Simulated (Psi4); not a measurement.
**A workflow on SiH3 (SMILES [SiH3])**

Wanted: a geometry optimisation (doublet SiH3, U-wB97X-D/cc-pVTZ), then a single-point energy (singlet [SiH3]+, wB97X-D/cc-pVTZ), then a geometry optimisation (singlet [SiH3]+, wB97X-D/cc-pVTZ), then a single-point energy (doublet SiH3, U-wB97X-D/cc-pVTZ) of H3Si. 

The calculation is run with Psi4 1.11.

**The experiment to reproduce.**

NIST CCCBDB quotes, for the gas: adiabatic ionisation energy 8.14 eV.

The results are compared with them further down.

## 1. The molecule

The species is SiH3 (4 atoms), meant as a doublet with charge 0. SMILES: `[SiH3]`. The coordinates come from a PBE0-D4/def2-TZVP relaxation. The run starts from this shape.

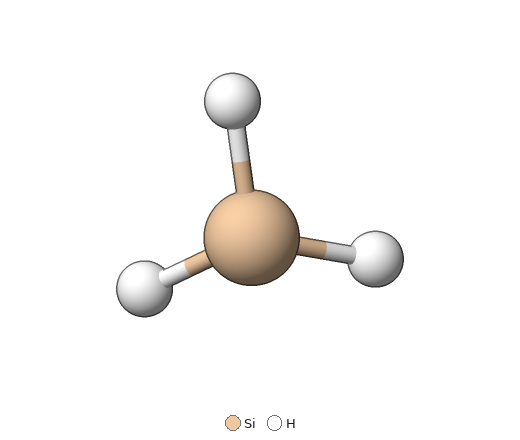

Viewed from a chosen angle; silicon light orange, hydrogen white.

## 2. A structure relaxation at U-wB97X-D/cc-pVTZ (density fitting) (run 1)

The input, input.in:

```
memory 1600 MB

molecule molecule1 {
  0 2
  Si     0.55516374    -0.05083363    -0.30997178
  H      1.05664036     1.25723479     2.12386319
  H     -0.42337424    -2.64873462     0.11362923
  H     -1.18842986     1.44233346    -1.92750175
  units au
}

set basis cc-pVTZ
set reference uks

energy_value, wavefunction = optimize("wb97x-d", return_wfn=True)
```

The run is started by

```bash
$ psi4 -i input.in -o input.out -n 1
```

input.out:

```text
[...]
  Running in c1 symmetry.
[...]
  Nuclear repulsion =   15.603296027937279
[...]
  Multiplicity = 2
[...]
  Nalpha       = 9
  Nbeta        = 8
[...]
    Number of basis functions: 76
[...]
   @DF-UKS iter   1:  -291.21763660484964   -4.45686e-01   2.64612e-03 ADIIS/DIIS
[...]
   @DF-UKS iter   6:  -291.23435952765948   -1.53477e-12   3.70734e-09 DIIS
[...]
   @S^2 Observed:                7.519488575E-01
[...]
  @DF-UKS Final Energy:  -291.23435952765948
   => Energetics <=
    Nuclear Repulsion Energy =             15.6193619483507984
    One-Electron Energy =                -433.7293645386185972
    Two-Electron Energy =                 142.6632389211417831
    DFT Exchange-Correlation Energy =     -15.7870976074787031
    Empirical Dispersion Energy =          -0.0004982510547568
    VV10 Nonlocal Energy =                  0.0000000000000000
    Total Energy =                       -291.2343595276594783
  UHF NO Occupations:
  HONO-2 :    7  A 1.9998649
  HONO-1 :    8  A 1.9992964
[...]
 Multipole Moments:
 ------------------------------------------------------------------------------------
     Multipole            Electronic (a.u.)      Nuclear  (a.u.)        Total (a.u.)
 ------------------------------------------------------------------------------------
 L = 1.  Multiply by 2.5417464519 to convert [e a0] to [Debye]
 Dipole X            :          1.0143411           -1.0065521            0.0077890
 Dipole Y            :         -0.0928453            0.0921527           -0.0006925
 Dipole Z            :         -0.5663532            0.5620190           -0.0043342
 Magnitude           :                                                    0.0089406
[...]
  -Total Gradient:
     Atom            X                  Y                   Z
    ------   -----------------  -----------------  -----------------
       1        0.000010583352    -0.000010563569    -0.000011241794
       2        0.000007806422     0.000005328253     0.000015429150
       3       -0.000007648859     0.000016162667     0.000009081032
       4       -0.000003510249     0.000002369360     0.000004549586
[...]
    Final optimized geometry and variables:
    Molecular point group: c1
    Full point group: C1
    Geometry (in Bohr), charge = 0, multiplicity = 2:
    SI           0.073152150827    -0.006697290068    -0.040845276866
    H            0.561837727585     1.299253412454     2.393670512109
    H           -0.914649953115    -2.597183855479     0.388192950347
    H           -1.677869970372     1.483845245918    -1.648010587565
    Psi4 run time: 0:00:26.11
[...]
```

The script printed:

```text
Optimizer: Optimization complete!
```

Wall time 28 s (1 thread of Intel Xeon Platinum 8259CL at 2.50GHz (Skylake/Cascade Lake), shared host); peak memory 0.57 GiB.

Steps, from the record of the run:

```csv
step,energy from the first frame kept (eV),largest force (eV/Å)
0,0.0000,0.0342
1,-0.0002,0.0203
2,-0.0002,0.0098
3,-0.0002,0.0010
```

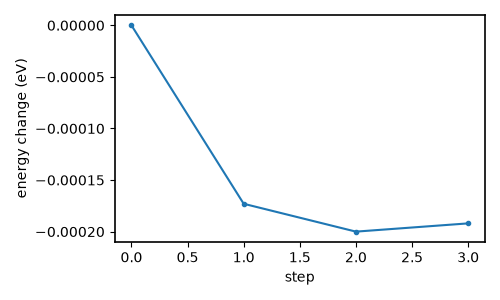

Energy along the run.

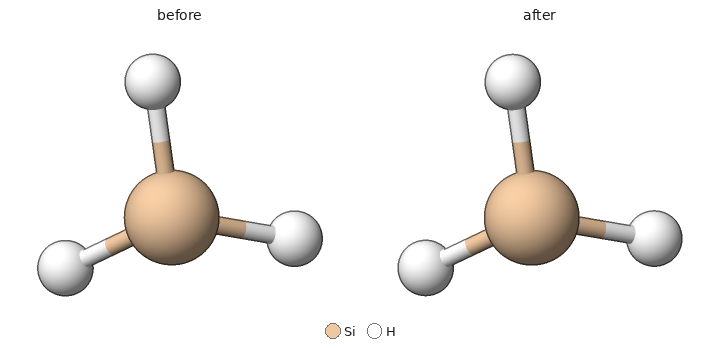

Before and after, at one scale.

After the run. Bond lengths: Si1–H2 1.485 Å, Si1–H3 1.485 Å, Si1–H4 1.485 Å. Angles: H2–Si1–H3 111.0°, H2–Si1–H4 111.0°, H3–Si1–H4 111.0°.

## 3. The singlet cation: the energy at wB97X-D/cc-pVTZ (density fitting) (run 2)

The input, calc.dat:

```
memory 1.6 GB

molecule m {
  1 1
  Si     0.55612183    -0.05092056    -0.31050846
  H      1.04480690     1.25502948     2.12400870
  H     -0.43167959    -2.64140626     0.11853118
  H     -1.19490028     1.43962171    -1.91767328
  units au
  symmetry c1
}

set {
  basis cc-pVTZ
}

energy_value, wavefunction = energy("wb97x-d", return_wfn=True)
```

The run is started by

```bash
$ psi4 -n 1 calc.dat calc.out
```

calc.out:

```text
[...]
  Running in c1 symmetry.
[...]
  Nuclear repulsion =   15.619362843483668
[...]
  Multiplicity = 1
[...]
  Nalpha       = 8
  Nbeta        = 8
[...]
    Number of basis functions: 76
[...]
   @DF-RKS iter   1:  -290.88670356348030   -1.13432e-01   2.29186e-03 DIIS/ADIIS
[...]
   @DF-RKS iter   7:  -290.90953348980986   -9.44152e-09   1.81386e-07 DIIS
[...]
    Orbital Energies [Eh]
    ---------------------
    Doubly Occupied:
       1A    -66.634321     2A     -5.740141     3A     -4.091825
       4A     -4.079728     5A     -4.079728     6A     -0.906921
       7A     -0.709349     8A     -0.709339
[...]
  @DF-RKS Final Energy:  -290.90953348980986
   => Energetics <=
    Nuclear Repulsion Energy =             15.6193628434836675
    One-Electron Energy =                -428.4095885731793487
    Two-Electron Energy =                 137.5331363384610768
    DFT Exchange-Correlation Energy =     -15.6519458474229403
    Empirical Dispersion Energy =          -0.0004982511522748
    VV10 Nonlocal Energy =                  0.0000000000000000
    Total Energy =                       -290.9095334898098599
[...]
 Multipole Moments:
 ------------------------------------------------------------------------------------
     Multipole            Electronic (a.u.)      Nuclear  (a.u.)        Total (a.u.)
 ------------------------------------------------------------------------------------
 L = 1.  Multiply by 2.5417464519 to convert [e a0] to [Debye]
 Dipole X            :          1.3141508           -1.0065520            0.3075988
 Dipole Y            :         -0.1202034            0.0921527           -0.0280507
 Dipole Z            :         -0.7336637            0.5620205           -0.1716432
 Magnitude           :                                                    0.3533628
[...]
```

Run time: 6 s. Hardware: 1 thread of Intel Xeon Platinum 8259CL at 2.50GHz (Skylake/Cascade Lake), shared host; peak memory 0.5 GiB.

## 4. The singlet cation: a geometry optimisation at wB97X-D/cc-pVTZ (density fitting) (run 3)

The input, input.dat:

```
memory 1.6 GB

molecule {
  1 1
  Si     0.55612183    -0.05092056    -0.31050846
  H      1.04480690     1.25502948     2.12400870
  H     -0.43167959    -2.64140626     0.11853118
  H     -1.19490028     1.43962171    -1.91767328
  units au
  symmetry c1
}

set basis cc-pVTZ

optimize("wb97x-d")
```

The run is started by

```bash
$ psi4 -n 1 input.dat output.dat
```

output.dat:

```text
[...]
  Running in c1 symmetry.
[...]
  Nuclear repulsion =   15.619362843483668
[...]
  Multiplicity = 1
[...]
  Nalpha       = 8
  Nbeta        = 8
[...]
    Number of basis functions: 76
[...]
   @DF-RKS iter   1:  -290.88670356348030   -1.13432e-01   2.29186e-03 ADIIS/DIIS
[...]
   @DF-RKS iter   5:  -290.93781636524153   -6.25278e-13   1.41246e-09 DIIS
[...]
  @DF-RKS Final Energy:  -290.93781636524153
   => Energetics <=
    Nuclear Repulsion Energy =             15.7688845719806494
    One-Electron Energy =                -428.7428241011375576
    Two-Electron Energy =                 137.7024393295189952
    DFT Exchange-Correlation Energy =     -15.6658608456499149
    Empirical Dispersion Energy =          -0.0004553199537348
    VV10 Nonlocal Energy =                  0.0000000000000000
    Total Energy =                       -290.9378163652415310
[...]
 Multipole Moments:
 ------------------------------------------------------------------------------------
     Multipole            Electronic (a.u.)      Nuclear  (a.u.)        Total (a.u.)
 ------------------------------------------------------------------------------------
 L = 1.  Multiply by 2.5417464519 to convert [e a0] to [Debye]
 Dipole X            :          0.0000558           -0.0000819           -0.0000261
 Dipole Y            :         -0.0000675            0.0000461           -0.0000214
 Dipole Z            :         -0.0000050           -0.0000667           -0.0000716
 Magnitude           :                                                    0.0000792
[...]
  -Total Gradient:
     Atom            X                  Y                   Z
    ------   -----------------  -----------------  -----------------
       1        0.000022218985    -0.000039338854     0.000041436047
       2       -0.000011197944    -0.000004761793    -0.000017663079
       3       -0.000005555944    -0.000019252286    -0.000005195804
       4       -0.000011196056    -0.000000453912    -0.000018345755
[...]
    Final optimized geometry and variables:
    Molecular point group: c1
    Full point group: C1
    Geometry (in Bohr), charge = 1, multiplicity = 1:
    SI           0.000005952789    -0.000003348147     0.000004844105
    H            1.286595430106     1.285250539316     2.093640425560
    H           -0.246977969726    -2.762307576229     0.010670625637
    H           -1.039782708063     1.477149980487    -2.104445522120
    Psi4 run time: 0:00:30.49
[...]
```

The script printed:

```text
Optimizer: Optimization complete!
```

Wall time 32 s (1 thread of Intel Xeon Platinum 8259CL at 2.50GHz (Skylake/Cascade Lake), shared host); peak memory 0.58 GiB.

Steps, from the record of the run:

```csv
step,energy from the first frame kept (eV),largest force (eV/Å)
0,0.0000,3.3151
1,-0.4266,2.2242
2,-0.6994,0.9846
3,-0.7662,0.2174
4,-0.7695,0.0073
5,-0.7696,0.0031
```

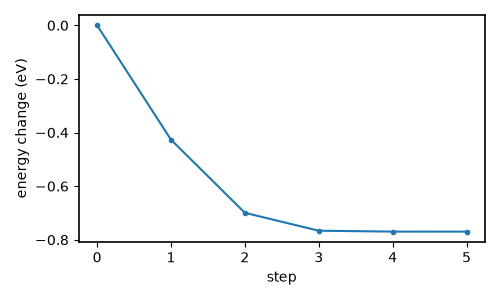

Energy along the run.

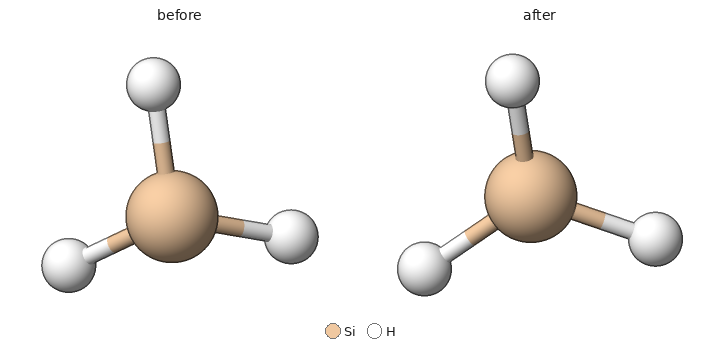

Before and after, at one scale.

After the run. Bond lengths: Si1–H2 1.468 Å, Si1–H3 1.468 Å, Si1–H4 1.468 Å. Angles: H2–Si1–H3 120.0°, H2–Si1–H4 120.0°, H3–Si1–H4 120.0°.

## 5. A single-point energy at U-wB97X-D/cc-pVTZ (density fitting) (run 4)

The input, job.dat:

```
memory 1.6 GB

molecule molecule1 {
  0 2
  Si
  H 1 r2
  H 1 r3 2 a3
  H 1 r4 2 a4 3 d4

  r2 = 1.467501
  r3 = 1.46759
  a3 = 120.00186
  r4 = 1.46763
  a4 = 119.9968
  d4 = 179.99769
}

set globals {
  basis     cc-pVTZ
  reference uks
}

e, wfn = energy("wb97x-d", return_wfn=True)
```

The run is started by

```bash
$ psi4 job.dat job.out -n 1
```

job.out:

```text
[...]
  Running in c1 symmetry.
[...]
  Nuclear repulsion =   15.768887940275729
[...]
  Multiplicity = 2
[...]
  Nalpha       = 9
  Nbeta        = 8
[...]
    Number of basis functions: 76
[...]
   @DF-UKS iter   1:  -291.21113342937230   -4.30309e-01   2.66335e-03 DIIS/ADIIS
[...]
   @DF-UKS iter   7:  -291.22604373826368   -4.85949e-08   2.87082e-07 DIIS
[...]
   @S^2 Observed:                7.545829092E-01
[...]
    Orbital Energies [Eh]
    ---------------------
    Alpha Occupied:
       1A    -66.287771     2A     -5.400892     3A     -3.750106
       4A     -3.743442     5A     -3.743441     6A     -0.640696
       7A     -0.452810     8A     -0.452798     9A     -0.265680
    Alpha Virtual:
      10A      0.076023    11A      0.118599    12A      0.118609
      13A      0.212055    14A      0.257410    15A      0.257415
      16A      0.263826    17A      0.263829    18A      0.319571
      19A      0.389202    20A      0.389209    21A      0.401324
      22A      0.474991    23A      0.623440    24A      0.623473
      25A      0.698789    26A      0.821766    27A      0.852374
[...]
  @DF-UKS Final Energy:  -291.22604373826368
   => Energetics <=
    Nuclear Repulsion Energy =             15.7688879402757287
    One-Electron Energy =                -434.0196478454697626
    Two-Electron Energy =                 142.8093640667250099
    DFT Exchange-Correlation Energy =     -15.7841925795800986
    Empirical Dispersion Energy =          -0.0004553202144870
    VV10 Nonlocal Energy =                  0.0000000000000000
    Total Energy =                       -291.2260437382636269
  UHF NO Occupations:
  HONO-2 :    7  A 1.9997359
  HONO-1 :    8  A 1.9982359
[...]
 Multipole Moments:
 ------------------------------------------------------------------------------------
     Multipole            Electronic (a.u.)      Nuclear  (a.u.)        Total (a.u.)
 ------------------------------------------------------------------------------------
 L = 1.  Multiply by 2.5417464519 to convert [e a0] to [Debye]
 Dipole X            :         -0.0000318            0.0000433            0.0000116
 Dipole Y            :          0.0001181           -0.0000841            0.0000341
 Dipole Z            :          0.0000707           -0.0000670            0.0000037
 Magnitude           :                                                    0.0000362
[...]
```

Wall time 6.6 s (1 thread of Intel Xeon Platinum 8259CL at 2.50GHz (Skylake/Cascade Lake), shared host); peak memory 0.5 GiB.

## 6. Results

```
                                                               quantity          value
                      run 1, U-wB97X-D/cc-pVTZ: total energy at the end  -291.23436 Eh
                                run 1, U-wB97X-D/cc-pVTZ: dipole moment         0.02 D
           run 1, U-wB97X-D/cc-pVTZ: HOMO energy (highest over α and β)       -8.13 eV
            run 1, U-wB97X-D/cc-pVTZ: LUMO energy (lowest over α and β)       -1.31 eV
                            run 1, U-wB97X-D/cc-pVTZ: dispersion energy   -1.31 kJ/mol
                                         run 1, U-wB97X-D/cc-pVTZ: ⟨S²⟩          0.752
                                    singlet cation, run 2: total energy  -290.90953 Eh
                                     singlet cation, run 2: HOMO energy      -19.30 eV
                                     singlet cation, run 2: LUMO energy       -9.39 eV
                                   singlet cation, run 2: HOMO–LUMO gap        9.91 eV
                               singlet cation, run 2: dispersion energy   -1.31 kJ/mol
                         singlet cation, run 3: total energy at the end  -290.93782 Eh
                                     singlet cation, run 3: HOMO energy      -19.67 eV
                                     singlet cation, run 3: LUMO energy       -8.34 eV
                                   singlet cation, run 3: HOMO–LUMO gap       11.33 eV
                               singlet cation, run 3: dispersion energy   -1.20 kJ/mol
                                 run 4, U-wB97X-D/cc-pVTZ: total energy  -291.22604 Eh
                                run 4, U-wB97X-D/cc-pVTZ: dipole moment         0.00 D
           run 4, U-wB97X-D/cc-pVTZ: HOMO energy (highest over α and β)       -7.23 eV
            run 4, U-wB97X-D/cc-pVTZ: LUMO energy (lowest over α and β)       -0.73 eV
                            run 4, U-wB97X-D/cc-pVTZ: dispersion energy   -1.20 kJ/mol
                                         run 4, U-wB97X-D/cc-pVTZ: ⟨S²⟩          0.755
adiabatic ionisation energy (to the singlet cation, no zero-point term)       8.069 eV
```

In words: The adiabatic ionisation energy (to the singlet cation, no zero-point term) is 8.07 eV (779 kJ/mol). The measured adiabatic value is 8.14 eV (NIST CCCBDB), which includes the change in zero-point energy. The optimisation (run 1, U-wB97X-D/cc-pVTZ) took 4 steps and changed the energy by -0.000 eV. The optimisation (singlet cation, run 3) took 6 steps and changed the energy by -0.770 eV.
